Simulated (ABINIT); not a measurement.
# A GW chain in ABINIT: Mg2Si (Fm-3m), part 2 of 3

Wanted: ground state, empty states, screening and self-energy for Mg2Si (Fm-3m).

ABINIT 10.8.3; PBEsol and many-body steps on it, plane waves. Known limits of the many-body steps: not at the basis limit; mesh may overstate the screening; coarse k mesh.

So far. Step 2 (Ground state): The gap is indirect, with the least direct gap 1.67 eV higher.

### 3. Bands along the symmetry lines

Level of this step: DFT, PBEsol, plane waves, norm-conserving pseudopotentials (ABINIT).

The cheap functional maps the bands first; the places of the edges decide which points the dearer methods must see.

run.abi reads:

```
acell 3*1.0 Angstrom
rprim 
  -0.000000000000 3.175000000000 3.175000000000
  3.175000000000 -0.000000000000 3.175000000000
  3.175000000000 3.175000000000 -0.000000000000
ntypat 2
znucl 12 14
natom 3
typat 1 1 2
xred 
  0.250000000000 0.250000000000 0.250000000000
  0.750000000000 0.750000000000 0.750000000000
  0.000000000000 0.000000000000 0.000000000000
pp_dirpath "pseudos"
pseudos "Mg.upf, Si.upf"
ecut 38
iscf -2
irdden 1
kptopt 0
nkpt 50
kpt 
  0.00000000 0.00000000 0.00000000
  0.06250000 0.00000000 0.06250000
  0.12500000 0.00000000 0.12500000
  0.18750000 0.00000000 0.18750000
  0.25000000 0.00000000 0.25000000
  0.31250000 0.00000000 0.31250000
  0.37500000 0.00000000 0.37500000
  0.43750000 0.00000000 0.43750000
  0.50000000 0.00000000 0.50000000
  0.51562500 0.03125000 0.51562500
  0.53125000 0.06250000 0.53125000
  0.54687500 0.09375000 0.54687500
  0.56250000 0.12500000 0.56250000
  0.57812500 0.15625000 0.57812500
  0.59375000 0.18750000 0.59375000
  0.60937500 0.21875000 0.60937500
  0.62500000 0.25000000 0.62500000
  0.37500000 0.37500000 0.75000000
  0.32812500 0.32812500 0.65625000
  0.28125000 0.28125000 0.56250000
  0.23437500 0.23437500 0.46875000
  0.18750000 0.18750000 0.37500000
  0.14062500 0.14062500 0.28125000
  0.09375000 0.09375000 0.18750000
  0.04687500 0.04687500 0.09375000
  0.00000000 0.00000000 0.00000000
  0.06250000 0.06250000 0.06250000
  0.12500000 0.12500000 0.12500000
  0.18750000 0.18750000 0.18750000
  0.25000000 0.25000000 0.25000000
  0.31250000 0.31250000 0.31250000
  0.37500000 0.37500000 0.37500000
  0.43750000 0.43750000 0.43750000
  0.50000000 0.50000000 0.50000000
  0.50000000 0.46875000 0.53125000
  0.50000000 0.43750000 0.56250000
  0.50000000 0.40625000 0.59375000
  0.50000000 0.37500000 0.62500000
  0.50000000 0.34375000 0.65625000
  0.50000000 0.31250000 0.68750000
  0.50000000 0.28125000 0.71875000
  0.50000000 0.25000000 0.75000000
  0.50000000 0.21875000 0.71875000
  0.50000000 0.18750000 0.68750000
  0.50000000 0.15625000 0.65625000
  0.50000000 0.12500000 0.62500000
  0.50000000 0.09375000 0.59375000
  0.50000000 0.06250000 0.56250000
  0.50000000 0.03125000 0.53125000
  0.50000000 0.00000000 0.50000000
istwfk *1
nband 22
nbdbuf 5
tolwfr 1e-07
nstep 50
prtwf 0
prtvol 0
indata_prefix "in"
outdata_prefix "out"
tmpdata_prefix "tmp"
```

Launch:

```console
$ OMP_NUM_THREADS=1 mpirun -n 4 abinit run.abi > log
```

Numbers of over 12 decimals in the logs are rounded to 6 here.

The log of the run:

```text
.Version 10.8.3 of ABINIT. v10.8.2 released Aug 2026.

 Symmetries : space group Fm -3 m (#225); Bravais cF (face-center cubic)
[... echo of the input left out ...]
== DATASET  1 ==================================================================
-   mpi_nproc: 4, omp_nthreads: 1 (-1 if OMP is not activated)

--- !DatasetInfo
iteration_state: {dtset: 1, }
dimensions: {natom: 3, nkpt: 50, mband: 22, nsppol: 1, nspinor: 1, nspden: 1, mpw: 4909, }
cutoff_energies: {ecut:  38.0, pawecutdg:  -1.0, }
electrons: {nelect:   2.40000000E+01, charge:   0.00000000E+00, occopt:   1.00000000E+00, tsmear:   1.00000000E-02, }

 Real(R)+Recip(G) space primitive vectors, cartesian coordinates (Bohr,Bohr^-1):
 R(1)=  0.0000000  5.9998804  5.9998804  G(1)= -0.0833350  0.0833350  0.0833350
 R(2)=  5.9998804  0.0000000  5.9998804  G(2)=  0.0833350 -0.0833350  0.0833350
 R(3)=  5.9998804  5.9998804  0.0000000  G(3)=  0.0833350  0.0833350 -0.0833350
 Unit cell volume ucvol=  4.3197418E+02 bohr^3
 Angles (23,13,12)=  6.00000000E+01  6.00000000E+01  6.00000000E+01 degrees

 getcut: wavevector=  0.0000  0.0000  0.0000  ngfft=  48  48  48
         ecut(hartree)=     38.000   => boxcut(ratio)=   2.03858

--- Pseudopotential description ------------------------------------------------
- Mg Generated using ONCVPSP code by D. R. Hamann
- 12.00000  10.00000  180301                  znucl, zion, pspdat
12 -116133 1 -1 1510                          pspcod,pspxc,lmax,lloc,mmax
     nproj     2     2     0
  pspatm : epsatm=    9.18226799
         --- l  ekb(1:nproj) -->
             0    2.230603   -0.826587
             1   -6.503151   -2.501445
 pspatm: atomic psp has been read  and splines computed

- Si Generated using ONCVPSP code by D. R. Hamann
- 14.00000   4.00000  180301                  znucl, zion, pspdat
12 -116133 2 -1 1510                          pspcod,pspxc,lmax,lloc,mmax
     nproj     2     2     2
  pspatm : epsatm=    7.86468660
         --- l  ekb(1:nproj) -->
             0    5.384426    0.843824
[...]
pspatm: atomic psp has been read  and splines computed

--------------------------------------------------------------------------------

================================================================================
 prteigrs : about to open file out_EIG
 Non-SCF case, kpt    1 (  0.00000  0.00000  0.00000), residuals and eigenvalues=
  1.58E-08  2.38E-08  1.18E-08  3.19E-08  5.43E-08  1.37E-08  1.59E-08  7.59E-08
  1.49E-08  2.60E-08  4.06E-08  9.36E-08  1.82E-08  3.74E-08  5.14E-08  7.93E-08
  1.57E-08  3.17E-08  4.28E-08  1.18E-08  5.35E-08  4.38E-07
 -2.6271E+00 -2.6270E+00 -1.4131E+00 -1.4131E+00 -1.4131E+00 -1.4126E+00
 -1.4126E+00 -1.4126E+00 -1.8248E-01  1.5301E-01  1.5301E-01  1.5301E-01
[...]
3.9049E-01  4.1869E-01  4.1869E-01  4.1869E-01
 Non-SCF case, kpt    2 (  0.06250  0.00000  0.06250), residuals and eigenvalues=
[...]
3.9947E-01  4.2197E-01  4.2197E-01  4.3824E-01
 Non-SCF case, kpt    3 (  0.12500  0.00000  0.12500), residuals and eigenvalues=
[...]
4.2313E-01  4.3197E-01  4.3197E-01  4.6605E-01
[...]
Non-SCF case, kpt   49 (  0.50000  0.03125  0.53125), residuals and eigenvalues=
[...]
Non-SCF case, kpt   50 (  0.50000  0.00000  0.50000), residuals and eigenvalues=
[...]
--- !ResultsGS
iteration_state: {dtset: 1, }
comment   : Summary of ground state results
lattice_vectors:
- [ -0.0000000,   5.9998804,   5.9998804, ]
- [  5.9998804,  -0.0000000,   5.9998804, ]
- [  5.9998804,   5.9998804,  -0.0000000, ]
lattice_lengths: [   8.48511,    8.48511,    8.48511, ]
lattice_angles: [ 60.000,  60.000,  60.000, ] # degrees, (23, 13, 12)
lattice_volume:   4.3197418E+02
convergence: {deltae:  0.000E+00, res2:  0.000E+00, residm:  9.886E-08, diffor:  0.000E+00, }
etotal    :  -1.22858664E+02
entropy   :   0.00000000E+00
fermie    :   1.53005412E-01
cartesian_stress_tensor: null
pressure_GPa: null
xred      :
- [  2.5000E-01,   2.5000E-01,   2.5000E-01, Mg]
- [  7.5000E-01,   7.5000E-01,   7.5000E-01, Mg]
- [  0.0000E+00,   0.0000E+00,   0.0000E+00, Si]
cartesian_forces: null
force_length_stats: {min: null, max: null, mean: null, }

 Integrated electronic density in atomic spheres:
 ------------------------------------------------
 Atom  Sphere_radius  Integrated_density
[...]
================================================================================

 ----iterations are completed or convergence reached----

 Mean square residual over all n,k,spin=   37.925E-09; max=  98.857E-09
 reduced coordinates (array xred) for    3 atoms
[...]
0.750000000000      0.750000000000      0.750000000000
       0.000000000000      0.000000000000      0.000000000000

 cartesian coordinates (angstrom) at end:
[...]
2      4.762500     4.762500     4.762500
    3      0.000000     0.000000     0.000000
 length scales=  1.889726125908  1.889726125908  1.889726125908 bohr
              =  1.000000000000  1.000000000000  1.000000000000 angstroms
 prteigrs : about to open file out_EIG
 Eigenvalues (hartree) for nkpt=  50  k points:
 kpt#   1, nband= 22, wtk=  1.00000, kpt=  0.0000  0.0000  0.0000 (reduced coord)
[...]
kpt#   2, nband= 22, wtk=  1.00000, kpt=  0.0625  0.0000  0.0625 (reduced coord)
[...]
kpt#   3, nband= 22, wtk=  1.00000, kpt=  0.1250  0.0000  0.1250 (reduced coord)
[...]
kpt#  49, nband= 22, wtk=  1.00000, kpt=  0.5000  0.0313  0.5313 (reduced coord)
[...]
0.44478    0.46174    0.48055    0.50134    0.50440    0.55374
 kpt#  50, nband= 22, wtk=  1.00000, kpt=  0.5000  0.0000  0.5000 (reduced coord)
  -2.62708   -2.62704   -1.41324   -1.41316   -1.41316   -1.41249   -1.41249   -1.41244
  -0.10893   -0.01071    0.08097    0.08097    0.15742    0.16716    0.44267    0.44267
   0.46165    0.46165    0.47605    0.48909    0.49852    0.54959

== END DATASET(S) ==============================================================
================================================================================

 -outvars: echo values of variables after computation  --------
            nband          22
             nkpt          50
          spgroup         225
 [... the other variables as echoed above ...]

 Calculation completed.
```

The job ended after 14 s (4 MPI ranks of Arm Neoverse V2, shared host; peak memory 0.35 GiB).

Numbers from this step:

```yaml
gap: 0.1200 eV
k_of_the_valence_top: 0, 0, 0
k_of_the_conduction_bottom: 0.5, 0, 0.5
least_direct_gap: 1.793 eV
```

The gap is 0.120 eV, as in the run before at this level.

Electronic bands along the path, in eV, zero at the top of the highest filled band:

```
    point  band 9  band 10  band 11  band 12  band 13  band 14  band 15  band 16
        Γ   -9.13     0.00     0.00     0.00     1.79     2.53     2.53     2.53
        X   -7.13    -4.46    -1.96    -1.96     0.12     0.39     7.88     7.88
        U   -7.15    -4.03    -3.47    -1.64     0.64     2.95     5.82     6.07
jump to K   -7.15    -4.03    -3.47    -1.64     0.64     2.95     5.82     6.07
        Γ   -9.13     0.00     0.00     0.00     1.79     2.53     2.53     2.53
        L   -7.69    -4.79    -0.71    -0.71     1.23     2.51     2.51     4.90
        W   -7.08    -3.62    -3.62    -2.69     2.61     3.55     3.55     3.85
        X   -7.13    -4.46    -1.96    -1.96     0.12     0.39     7.88     7.88
```

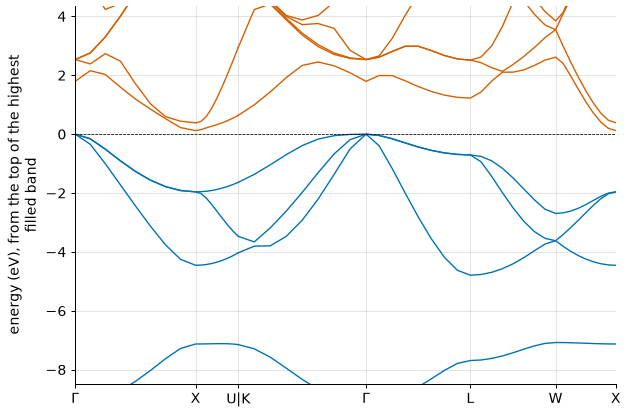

Electronic bands along the path; lines of filled and empty bands in two colours.

### 4. Empty states on the mesh, 4×4×4 mesh, 211 bands

The sums over transitions need many empty states on a uniform mesh; this step solves for them.

run.abi reads:

```
acell 3*1.0 Angstrom
rprim 
  -0.000000000000 3.175000000000 3.175000000000
  3.175000000000 -0.000000000000 3.175000000000
  3.175000000000 3.175000000000 -0.000000000000
ntypat 2
znucl 12 14
natom 3
typat 1 1 2
xred 
  0.250000000000 0.250000000000 0.250000000000
  0.750000000000 0.750000000000 0.750000000000
  0.000000000000 0.000000000000 0.000000000000
pp_dirpath "pseudos"
pseudos "Mg.upf, Si.upf"
ecut 38
ngkpt 4 4 4
nshiftk 1
shiftk 0 0 0
kptopt 1
chksymbreak 0
irdden 1
istwfk *1
nband 211
prtvol 0
optdriver 6
gwr_task "HDIAGO"
paral_kgb 0
occopt 1
indata_prefix "in"
outdata_prefix "out"
tmpdata_prefix "tmp"
```

The log of the run:

```text
[banner, memory and clock lines left out]
.Version 10.8.3 of ABINIT. v10.8.2 released Aug 2026.

 Symmetries : space group Fm -3 m (#225); Bravais cF (face-center cubic)
[... echo of the input left out ...]
== DATASET  1 ==================================================================
-   mpi_nproc: 4, omp_nthreads: 1 (-1 if OMP is not activated)

--- !DatasetInfo
iteration_state: {dtset: 1, }
dimensions: {natom: 3, nkpt: 8, mband: 211, nsppol: 1, nspinor: 1, nspden: 1, mpw: 4909, }
cutoff_energies: {ecut:  38.0, pawecutdg:  -1.0, }
electrons: {nelect:   2.40000000E+01, charge:   0.00000000E+00, occopt:   1.00000000E+00, tsmear:   1.00000000E-02, }

.Using double precision arithmetic; gwpc =  8

- Reading GS density from: in_DEN

--- Pseudopotential description ------------------------------------------------
- Mg Generated using ONCVPSP code by D. R. Hamann
- 12.00000  10.00000  180301                  znucl, zion, pspdat
12 -116133 1 -1 1510                          pspcod,pspxc,lmax,lloc,mmax
     nproj     2     2     0
  pspatm : epsatm=    9.18226799
         --- l  ekb(1:nproj) -->
             0    2.230603   -0.826587
             1   -6.503151   -2.501445
 pspatm: atomic psp has been read  and splines computed

- Si Generated using ONCVPSP code by D. R. Hamann
- 14.00000   4.00000  180301                  znucl, zion, pspdat
12 -116133 2 -1 1510                          pspcod,pspxc,lmax,lloc,mmax
     nproj     2     2     2
  pspatm : epsatm=    7.86468660
         --- l  ekb(1:nproj) -->
             0    5.384426    0.843824
             1    2.663259    0.615854
             2   -2.267219   -0.458043
 pspatm: atomic psp has been read  and splines computed

   6.29501342E+02                                ecore*ucvol(ha*bohr**3)

 Total charge density [el/Bohr^3]
)     Maximum=    3.3827E+00  at reduced coord.    0.7292    0.7708    0.7917
)     Minimum=    1.4164E-03  at reduced coord.    0.0000    0.0000    0.0000
   Integrated=    2.4000E+01

 === KS gaps after direct diagonalization ===
 Indirect band gap semiconductor
 Fundamental gap:     0.120 (eV)
   VBM:     4.163 (eV) at k: [ 0.0000E+00,  0.0000E+00,  0.0000E+00]
   CBM:     4.284 (eV) at k: [ 5.0000E-01,  5.0000E-01,  0.0000E+00]
 Direct gap:         1.793 (eV) at k: [ 0.0000E+00,  0.0000E+00,  0.0000E+00]

== END DATASET(S) ==============================================================

 -outvars: echo values of variables after computation  --------
           etotal      0.0000000000E+00
            nband         211
             nkpt           8
          spgroup         225
 [... the other variables as echoed above ...]

 Calculation completed.
```

It took 2.2 min on 4 MPI ranks; peak memory 5.3 GiB; 8.6 min of CPU time.

This step gave:

* gap: 0.1201 eV
* k of the valence top: 0, 0, 0
* k of the conduction bottom: 0.5, 0.5, 0
* least direct gap: 1.793 eV
* k points computed: 8
* lowest point of the top converged band, above the valence top: 108.6462 eV

On this mesh the gap is 0.120 eV.

### 5. Screening, 4×4×4 mesh, 203 bands, screening to 225.9 eV

The RPA dielectric matrix is built and inverted for each q.

This step: RPA screening on PBEsol, plane waves, norm-conserving pseudopotentials.

run.abi, as its differences from that of step 4:

```diff
@@ -21,10 +21,11 @@
 chksymbreak 0
-irdden 1
 istwfk *1
-nband 211
-prtvol 0
-optdriver 6
-gwr_task "HDIAGO"
-paral_kgb 0
 occopt 1
+irdwfk 1
+optdriver 3
+nband 203
+ecuteps 8.3
+inclvkb 2
+awtr 1
+symchi 1
 indata_prefix "in"
```

The log of the run:

```text
.Version 10.8.3 of ABINIT. v10.8.2 released Aug 2026.

 Symmetries : space group Fm -3 m (#225); Bravais cF (face-center cubic)
[... echo of the input left out ...]
== DATASET  1 ==================================================================
-   mpi_nproc: 4, omp_nthreads: 1 (-1 if OMP is not activated)

--- !DatasetInfo
iteration_state: {dtset: 1, }
dimensions: {natom: 3, nkpt: 8, mband: 203, nsppol: 1, nspinor: 1, nspden: 1, mpw: 4909, }
cutoff_energies: {ecut:  38.0, pawecutdg:  -1.0, }
electrons: {nelect:   2.40000000E+01, charge:   0.00000000E+00, occopt:   1.00000000E+00, tsmear:   1.00000000E-02, }

 SCREENING: Calculation of the susceptibility and dielectric matrices

 Based on a program developped by R.W. Godby, V. Olevano, G. Onida, and L. Reining.
 Incorporated in ABINIT by V. Olevano, G.-M. Rignanese, and M. Torrent.
.Using double precision arithmetic ; gwpc =  8

[... cell and pseudopotentials left out ...]
--------------------------------------------------------------------------------

 ==== K-mesh for the wavefunctions ====
 Number of points in the irreducible wedge :     8
[... list of points left out ...]
 Together with 48 symmetry operations and time-reversal symmetry
 yields    64 points in the full Brillouin Zone.

 ==== Q-mesh for the screening function ====
 Number of points in the irreducible wedge :     8
[... list of points left out ...]
 Together with 48 symmetry operations and time-reversal symmetry
 yields    64 points in the full Brillouin Zone.

 setmesh: FFT mesh size selected  =    36x   36x   36
          total number of points  =        46656

 vcoul_init : cutoff-mode = AUXILIARY_FUNCTION
 q-points for optical limit:   1
     1)      0.000010    0.000020    0.000030

- screening: taking advantage of time-reversal symmetry
- Maximum band index for partially occupied states nbvw = 12
- Remaining bands to be divided among processors   nbcw = 191
- Number of bands treated by each node ~47

 Number of electrons calculated from density =   24.0000; Expected =   24.0000
 average of density, n =  0.055559
 r_s =    1.6257
 omega_plasma =   22.7370 [eV]

 calculating chi0 at frequencies [eV] :
  1    0.000000E+00    0.000000E+00
  2    0.000000E+00    2.273696E+01

--------------------------------------------------------------------------------
  q-point number  1        q = ( 0.000000, 0.000000, 0.000000) [r.l.u.]
--------------------------------------------------------------------------------
[... chi0 elements left out ...]
 For q-point:  0.000010 0.000020 0.000030
  dielectric constant =  29.0047
  dielectric constant without local fields =  33.0224

  Average fulfillment of the sum rule on Im[epsilon] for q-point    1 :     68.89  [%]
[... wings left out ...]
  q-point number  2        q = ( 0.250000, 0.000000, 0.000000) [r.l.u.]
--------------------------------------------------------------------------------
[... chi0 elements left out ...]
  Average fulfillment of the sum rule on Im[epsilon] for q-point    2 :     74.63  [%]

 [... 6 further q-points ...]
```

It took 2 min on 4 MPI ranks; peak memory 2 GiB.

This step gave:

- ε∞ with local fields, on this mesh, along the program's q direction: 29.00
- the same without local fields: 33.02
- plasma frequency: 22.74 eV
- plane waves in the screening matrix: 531

Local fields lower ε∞ by 12 %.

(Continued in part 3 of 3.)

[Paths, hosts, dates, memory and timing lines, banners, echoed tables and standing remarks are left out of the program output.]

[Logs are printed without paths, hosts, clocks, repeated set-up lines and the standing remarks that a program may print on its own settings, such as how far it seeks lower states.]

[Runs of the session that timed out or met a known fault of the program may be left out.]

[Hosts, paths, dates, database ids (printed as entryN), source tags and the programs' standing remarks are cut or masked in the printed files.]

[G0W0 gaps are taken among the corrected bands and points alone; a level outside them can change the order at an edge.]

[Where the unnamed code stands beside ABINIT at settings called matched, ABINIT's density can come from a denser mesh and the files from another edition; pairs whose starting gaps differed by over 0.03 eV were left out, so agreement reads better than it is.]
